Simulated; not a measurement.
# Run report: NiSi$_{2}$, single-point calculation

System: NiSi$_{2}$ (slab, 9 atoms in the cell).
Method: DFT, PBEsol, plane waves, PAW, no spin polarisation.

The structure derives from an entry of the Crystallography Open Database. Figures and captions count atoms from 1; the log counts them from 0 in places.

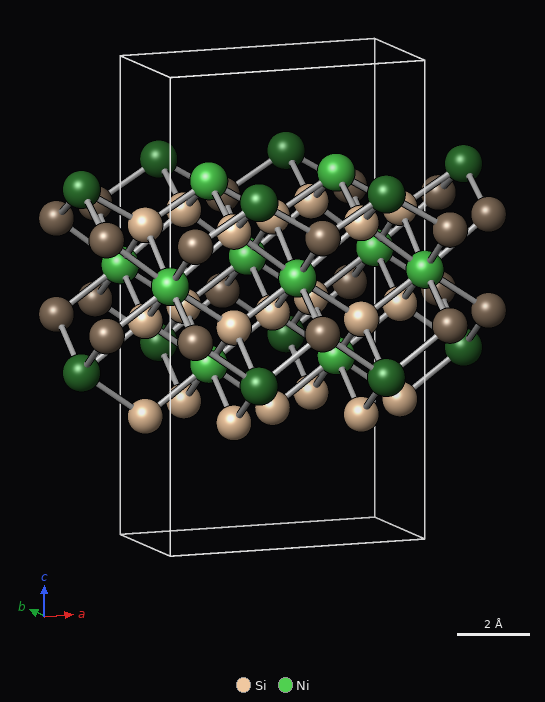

The structure as given in the input (ball-and-stick view of the 2 × 1 repeat of the cell, with the vacuum cut short, seen slightly off an axis; neighbours outside the cell are drawn fainter). An atom can appear more than once, as a periodic image. Near neighbours in the periodic cell (some may lie outside the picture): Si has 2 Ni at 2.33 Å; Ni has 8 Si at 2.29 to 2.39 Å; Si has 4 Ni at 2.21 to 2.39 Å; Ni has 4 Si at 2.21 Å.

Summary

| quantity | value |
| --- | --- |
| outcome | converged |
| electrons treated | 78 |
| free energy | −21144.5387 eV |
| Fermi energy | 1.414 eV |
| gap on the k-point mesh | none (metallic) |
| largest force (length of the vector) | 0.807 eV/Å |
| hardware | 4 threads of Intel Xeon @ 2.90GHz (Ice Lake), 32 GiB of memory available, shared host |
| wall time | 6.4 s (CPU time 24 s) |
| peak memory | 0.99 GiB |

Notes

Settings chosen away from the usual ones: basis.xc_grid set to 4. The run has no spin polarisation, so a magnetic state may lie lower.

The input
```yaml
crystal:
  lattice:
    - [3.812302362, 0.0, 0.0]
    - [0.0, 3.812302362, 0.0]
    - [0.0, 0.0, 23.7392621303]
  atoms:
    - { symbol: Si, position: [0.5, 0.0, 0.3580566217] }
    - { symbol: Si, position: [0.0, 0.5, 0.3580566217] }
    - { symbol: Ni, position: [0.5, 0.5, 0.414833973] }
    - { symbol: Si, position: [0.0, 0.5, 0.4716113243] }
    - { symbol: Si, position: [0.5, 0.0, 0.4716113243] }
    - { symbol: Ni, position: [0.0, 0.0, 0.5254110244] }
    - { symbol: Si, position: [0.5, 0.0, 0.5859578727] }
    - { symbol: Si, position: [0.0, 0.5, 0.5859578727] }
    - { symbol: Ni, position: [0.5, 0.5, 0.6332847144] }
basis:
  ecutwfc: 420
  xc_grid: 4
kpoints:
  mp_grid: { grid: [8, 8, 1] }
hamiltonian:
  xc: pbesol
scf:
  occupations: { method: gaussian, width: 0.1 }
output:
  forces: true
  eigenvalues: true
efield:
  axis: 3
  dipole_correction: true
  ramp_width: 0.04
```

Run as:
```bash
dft run input.yaml --threads 4 --pin off --max-ram 10240MiB --backend cpu --events-out ev --progress --plain --runs-dir out
```

Output
```
Engine: dft, x86_64-unknown-linux-gnu
Pseudopotentials: kind: paw
Pseudopotential: Si, paw, valence charge 4, recommended cutoff 420 eV (normal), Si.paw
Pseudopotential: Ni, paw, valence charge 18, recommended cutoff 420 eV (normal), Ni.paw
Functional definition: PBEsol
  exchange = pbesol_x
  correlation = pbesol_c
Crystal: 9 atoms, lattice volume = 345.018 Å³
Basis set: ecut = 420 eV, 6727 PW (Γ), exchange–correlation on 108×108×640 points (64 copies of the dense FFT grid, shifted against one another)
Bands: 48, of which v1, the nominal top of the filled ones, is band 39 counted from 1 (38 counted from 0)
Symmetry: 8 space group operations
Space group: P4mm (ITA 99), of the structure as read, at distance tolerance 7.0e-5 Å
k-points: 15 of 64
Non-local potential: Si, projectors of the file, l = 0: 2, l = 1: 2, l = 2: 2
Non-local potential: Ni, projectors of the file, l = 0: 3, l = 1: 2, l = 2: 3, l = 3: 1
PAW form: soft (Blöchl's): semilocal exchange-correlation on the pseudo side does not see the compensation charge
PAW frozen core: Si, regenerated for the run's functional, and the local potential with it (the file was generated under x = pbe(κ = 0.804, μ = 0.2195149727645171), c = pbe(β = 0.06672455060314922))
PAW frozen core: Ni, regenerated for the run's functional, and the local potential with it (the file was generated under x = pbe(κ = 0.804, μ = 0.2195149727645171), c = pbe(β = 0.06672455060314922))
PAW one-centre angular grid: Si, 110 points (default); XC on 64 Gauss nodes
PAW one-centre angular grid: Ni, 590 points (default); XC on 64 Gauss nodes
Initial density: superposition of atomic densities (neutral atoms: chi_scale 0, normalization atom), corrected by the library's trained network
Initial wavefunctions: pseudopotential atomic-orbital guess
Functional: x = pbesol(κ = 0.804, μ = 0.12345679012345678), c = pbesol(β = 0.046)
SCF iter   1: F=—  HF=-21144.589747 eV  |F-HF|=—  |Δ(HF+E_count)|=         —  Δρ=1.05e-2  dr2=8.26e-1  ethr=1.77e-3  p=0.052 e·Å  D=2.71e-2 V/Å  ΔV_dip=-0.64 eV  dr2_dipole=2.64e-1  V_vac-E_F(+/−)=3.96/4.60 eV  ⟨swp⟩=12.2  Hψ=3954  notcnv=0  defer=3
efield: sawtooth ramp at fractional position 0.9757 (placed from the atoms, in the widest stretch of the axis that holds none; the zero of the levels goes with the place), width 0.0400; the density the first Hamiltonian is built on has a dipole p = 0.052 e·Å; the dipole correction subtracts the counter field D = 2.71e-2 V/Å, which shifts the + side's vacuum level by -0.64 eV against the − side's; the planar-averaged density in the ramp window peaks in size at 9.7e-6 e/Å³
preconditioner: auto → LDOS  [insulator: Δε(μ)=0.109 eV  Ē_g=6.717 eV  σ=0.100 eV  W_gap=0.54  n_scr=60 (ndim 8)  ℏωp=14.7 eV  f_vac=0.583  D(μ)=3.14/eV (n_scr^D=8)  ε∞_Penn≈5.8  β→1.0]
SCF iter   2: F=—  HF=-21144.637380 eV  |F-HF|=—  |Δ(HF+E_count)|=   4.76e-2  Δρ=1.95e-2  dr2=7.91e-1  ethr=1.06e-3  p=0.027 e·Å  D=1.44e-2 V/Å  ΔV_dip=-0.34 eV  dr2_dipole=7.41e-4  V_vac-E_F(+/−)=4.41/4.75 eV  ⟨swp⟩=2.6  Hψ=1231  notcnv=0  defer=43
SCF iter   3: F=—  HF=-21144.545369 eV  |F-HF|=—  |Δ(HF+E_count)|=   9.20e-2  Δρ=6.50e-3  dr2=8.74e-2  ethr=1.01e-3  p=0.033 e·Å  D=1.71e-2 V/Å  ΔV_dip=-0.41 eV  dr2_dipole=2.71e-4  V_vac-E_F(+/−)=4.33/4.73 eV  ⟨swp⟩=2.2  Hψ=949  notcnv=0  defer=43
SCF iter   4: F=—  HF=-21144.538988 eV  |F-HF|=—  |Δ(HF+E_count)|=   6.38e-3  Δρ=8.23e-4  dr2=2.54e-3  ethr=1.12e-4  p=0.041 e·Å  D=2.16e-2 V/Å  ΔV_dip=-0.51 eV  dr2_dipole=4.35e-4  V_vac-E_F(+/−)=4.24/4.76 eV  ⟨swp⟩=2.3  Hψ=1200  notcnv=0  defer=43
SCF iter   5: F=—  HF=-21144.538917 eV  |F-HF|=—  |Δ(HF+E_count)|=   7.16e-5  Δρ=2.63e-4  dr2=2.78e-4  ethr=3.25e-6  p=0.040 e·Å  D=2.10e-2 V/Å  ΔV_dip=-0.50 eV  dr2_dipole=1.26e-5  V_vac-E_F(+/−)=4.27/4.77 eV  ⟨swp⟩=2.5  Hψ=1294  notcnv=0  defer=43
SCF iter   6: F=—  HF=-21144.538936 eV  |F-HF|=—  |Δ(HF+E_count)|=   1.90e-5  Δρ=2.07e-4  dr2=1.24e-4  ethr=3.56e-7  p=0.040 e·Å  D=2.11e-2 V/Å  ΔV_dip=-0.50 eV  dr2_dipole=6.71e-6  V_vac-E_F(+/−)=4.27/4.77 eV  ⟨swp⟩=2.4  Hψ=1079  notcnv=0  defer=43
SCF iter   7: F=—  HF=-21144.538933 eV  |F-HF|=—  |Δ(HF+E_count)|=   2.66e-6  Δρ=9.23e-5  dr2=2.66e-5  ethr=1.59e-7  p=0.041 e·Å  D=2.13e-2 V/Å  ΔV_dip=-0.51 eV  dr2_dipole=3.02e-6  V_vac-E_F(+/−)=4.27/4.77 eV  ⟨swp⟩=2.1  Hψ=876  notcnv=0  defer=42
SCF iter   8: F=—  HF=-21144.538743 eV  |F-HF|=—  |Δ(HF+E_count)|=   1.90e-4  Δρ=1.58e-5  dr2=1.29e-6  ethr=3.41e-8  p=0.041 e·Å  D=2.13e-2 V/Å  ΔV_dip=-0.50 eV  dr2_dipole=2.46e-7  V_vac-E_F(+/−)=4.27/4.77 eV  ⟨swp⟩=2.1  Hψ=994  notcnv=0  defer=42
SCF iter   9: F=—  HF=-21144.538746 eV  |F-HF|=—  |Δ(HF+E_count)|=   3.29e-6  Δρ=1.09e-5  dr2=2.62e-7  ethr=1.65e-9  p=0.041 e·Å  D=2.13e-2 V/Å  ΔV_dip=-0.50 eV  dr2_dipole=9.12e-9  V_vac-E_F(+/−)=4.27/4.77 eV  ⟨swp⟩=2.1  Hψ=1075  notcnv=0  defer=42
SCF iter  10: F=-21144.538746 eV  HF=-21144.538746 eV  |F-HF|=1.66e-7  |Δ(HF+E_count)|=   4.43e-7  Δρ=4.63e-6  dr2=6.17e-8  ethr=1.28e-10  p=0.041 e·Å  D=2.13e-2 V/Å  ΔV_dip=-0.50 eV  dr2_dipole=8.26e-9  V_vac-E_F(+/−)=4.27/4.77 eV  ⟨swp⟩=16.5  Hψ=3830  notcnv=0
SCF 1 converged in 10 iterations: F = -21144.538746 eV  dr2 = 6.17e-8
  greatest PAW one-centre occupation: 1.001 electrons in one spin orbital (limit 2), on the Ni atom at site 8 (counted from 0), in its partial waves of l = 1
```

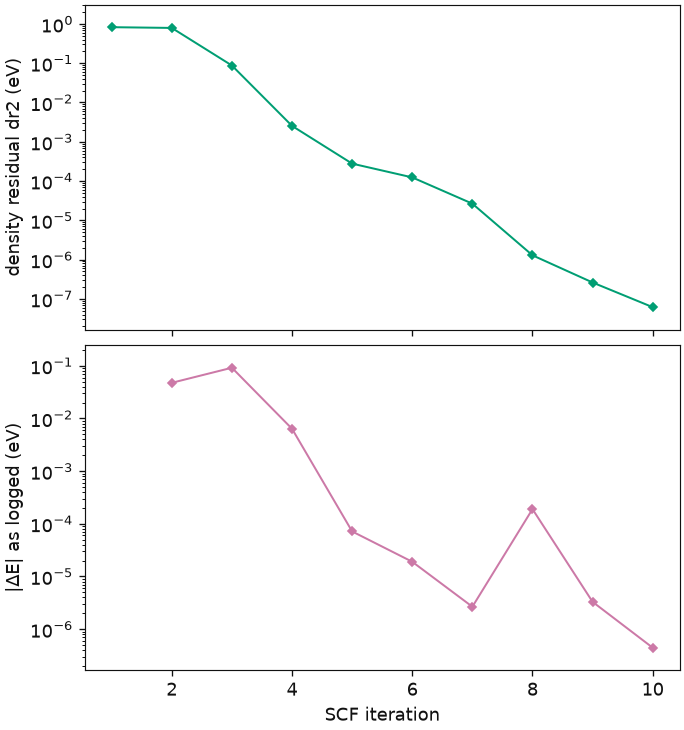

Convergence of the self-consistent field: density residual dr2 and size of the energy change against the SCF iteration. The residual falls at every step.

```
SCF converged after 10 iterations
Free energy (F): -21144.538746 eV
Harris-Foulkes:  -21144.538746 eV  (|F-HF|=1.66e-7)
Internal energy: -21144.521655 eV  (E = F + TS)
E sigma→0 (E₀):  -21144.530201 eV
Entropy (-TS):   -0.017092 eV (-1.899 meV/atom)
Fermi energy:    1.414106 eV
Dipole field:    D = 0.021359 V/Å  (p = 0.040724 e·Å, saw-weighted, corrected)
Work function:   Φ+ = 4.2679 eV   Φ− = 4.7750 eV
Levels:          The Fermi level and band energies are counted from a zero that moves with the ramp; work functions are not
--- Per-component energies (eV) ---
  E_band       = -1895.900409
  E_kinetic    = 1106.243722
  E_local      = -82309.553553  (includes V_loc(G=0)·N_el)
  E_nonlocal   = 2055.738262
  E_hartree    = 39726.284803
  E_xc         = -587.921607
  E_vxc        = -617.413338  (∫ρ·V_xc dr)
  E_paw        = -7775.960381  (= ΣΔE_a)
  E_vpaw       = -1583.021935  (= ΣTr[D̂ρ^β])
  E_aug_tail   = 0.001495  (compensation charges beyond the density's cutoff)
  E_efield     = 0.000435  (sawtooth field / dipole correction)
  E_vefield    = -0.499186  (∫n·V_field dr)
  E_ewald      = 26639.863938
  E_core_change = 0.781230  (= ΣΔE_core)
  E_smearing   = -0.017092  (= −TS)
  E_closure    = 0.000000  (closes the sum)
  Σ components = -21144.538746   (vs F -21144.538746, Δ=0.00e0)
--- Forces (eV/Å), atoms counted from 1 ---
  atom   1  Si    -0.00000000     0.00000000    -0.24046245
  atom   2  Si     0.00000000     0.00000000    -0.24046245
  atom   3  Ni     0.00000000     0.00000000     0.80718663
  atom   4  Si    -0.00000000     0.00000000    -0.16066571
  atom   5  Si    -0.00000000     0.00000000    -0.16066571
  atom   6  Ni    -0.00000000     0.00000000     0.00185373
  atom   7  Si    -0.00000000     0.00000000    -0.00071131
  atom   8  Si     0.00000000     0.00000000    -0.00071131
  atom   9  Ni    -0.00000000     0.00000000    -0.00549254
  max |Σ_I F_I| component: 1.31e-4 eV/Å
--- Band table (eV; the first three rows and the last of 15) ---
  k-point 0: bands = ["-102.5838", "-102.5178", "-101.4408", "-63.1563", "-63.1563", "-63.1214", "-63.1214", "-63.0711", "-62.9702", "-62.0662", "-62.0662", "-61.9133", "-11.6757", "-10.2318", "-8.5677", "-5.2442", "-4.8483", "-4.2462", "-3.4311", "-3.4311", "-2.9217", "-2.9217", "-2.5737", "-2.4395", "-2.3472", "-2.3472", "-1.7205", "-1.6101", "-1.4853", "-0.9608", "-0.8972", "-0.8972", "-0.5239", "-0.0765", "0.6608", "0.6608", "0.8663", "1.4844", "1.7676", "2.1047", "2.5243", "2.5243", "3.4724", "3.6388", "4.3893", "4.5444", "5.0358", "5.5325"]
  k-point 1: bands = ["-102.5838", "-102.5178", "-101.4408", "-63.1564", "-63.1563", "-63.1215", "-63.1214", "-63.0711", "-62.9701", "-62.0662", "-62.0662", "-61.9133", "-11.5218", "-10.0831", "-8.4319", "-5.6432", "-4.7113", "-4.5690", "-3.6791", "-3.3747", "-3.0955", "-2.8870", "-2.7730", "-2.3881", "-2.3466", "-2.2040", "-1.7511", "-1.4909", "-1.4383", "-1.2839", "-0.8658", "-0.7477", "-0.5481", "-0.1998", "0.1385", "0.7258", "0.9852", "1.6441", "1.7751", "2.3443", "2.5891", "2.5948", "3.4929", "4.0358", "4.2815", "5.0689", "5.1707", "5.4778"]
  k-point 2: bands = ["-102.5838", "-102.5178", "-101.4408", "-63.1566", "-63.1563", "-63.1217", "-63.1214", "-63.0711", "-62.9701", "-62.0664", "-62.0661", "-61.9132", "-11.0644", "-9.6436", "-8.0316", "-6.7212", "-5.5147", "-4.4617", "-4.2726", "-3.2225", "-3.1009", "-2.9978", "-2.8119", "-2.3342", "-2.2250", "-1.8903", "-1.8291", "-1.5350", "-1.3566", "-1.2996", "-0.8798", "-0.8529", "-0.4900", "-0.4510", "0.0193", "0.3444", "0.8890", "1.5132", "1.9689", "2.2919", "2.7852", "2.8801", "3.3541", "3.9676", "4.1997", "4.8106", "5.3178", "5.5842"]
  k-point 14: bands = ["-102.5838", "-102.5178", "-101.4408", "-63.1568", "-63.1568", "-63.1219", "-63.1219", "-63.0710", "-62.9700", "-62.0666", "-62.0666", "-61.9130", "-7.7097", "-7.7097", "-6.5054", "-6.5054", "-5.9638", "-5.8890", "-5.4830", "-5.4830", "-4.7136", "-4.3819", "-3.3116", "-2.8704", "-2.0030", "-2.0030", "-1.9245", "-1.9134", "-1.4070", "-1.3923", "-1.3811", "-1.3811", "-1.0639", "-0.8161", "-0.7970", "-0.3402", "-0.1672", "-0.1672", "-0.1338", "0.1009", "0.1009", "3.4434", "3.4434", "3.4838", "4.3098", "5.0754", "6.2903", "6.5196"]
```

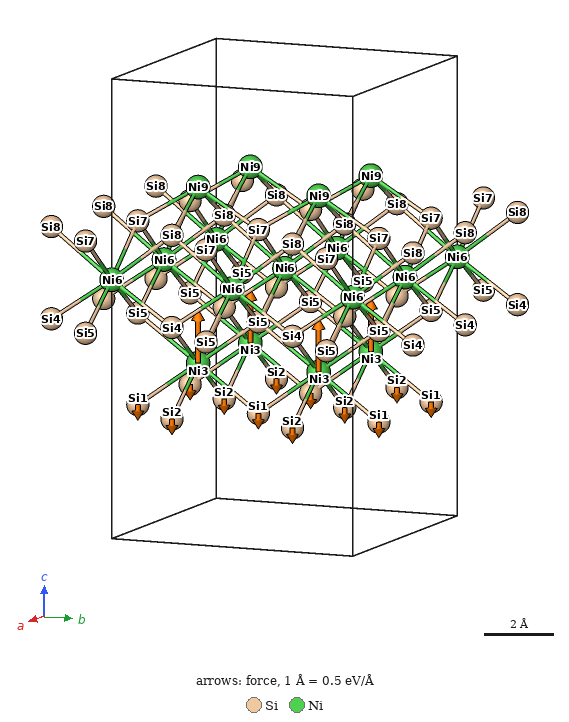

Forces on the atoms as orange arrows (ball-and-stick view of the 2 × 2 repeat of the cell, with the vacuum cut short, seen slightly off an axis; bonded neighbours outside the cell are drawn too; atoms are numbered from 1 in the order of the input); the smallest are left out. The largest act on Ni3 (0.81 eV/Å). The geometry is not a stationary point of this energy.

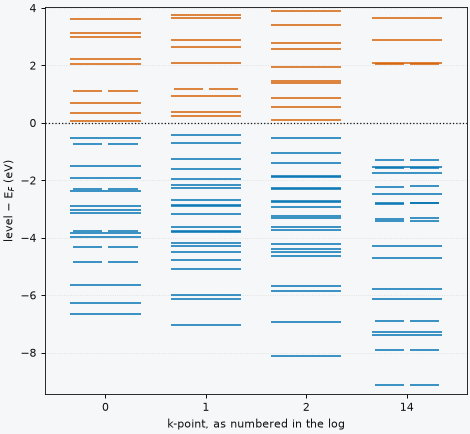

Kohn–Sham levels near the Fermi level (dotted) at the few k-points that the log prints; levels within 0.02 eV of each other stand side by side. The system is metallic on the full mesh.
